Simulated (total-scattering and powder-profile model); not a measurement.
# ScAl: one structure, two pair distribution functions

ScAl, orthorhombic, space group Cmcm (No. 63); a = 4.327 Å, b = 10.500 Å and c = 3.771 Å (computed by DFT). Both functions were computed from this structure, cut at Q = 30 Å⁻¹.

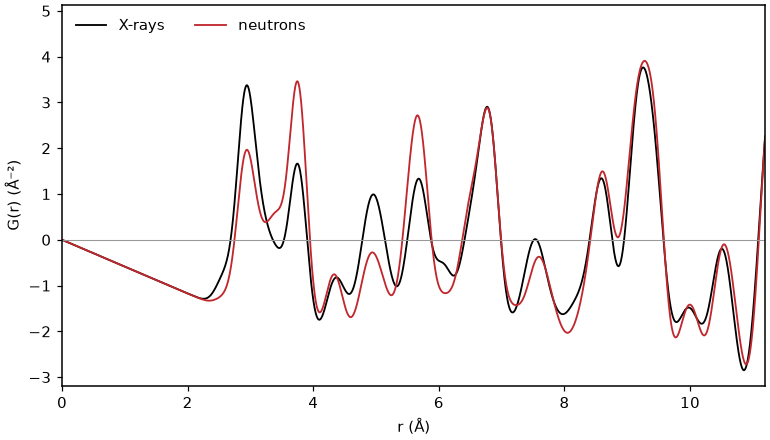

Every pair of atoms contributes at the same distance to both curves, but not with the same weight, since it counts by the product of what both atoms scatter. Sc–Sc pairs, nearest at 3.41 Å, have a weight of 1.53 with X-rays and 2.44 with neutrons (1 would be a pair of average scatterers). X-rays weigh atoms by their electrons (Sc 21 and Al 13), neutrons by nuclear scattering lengths (Sc 12.3 fm and Al 3.4 fm). Whether ScAl takes this structure at room conditions isn't tested here.
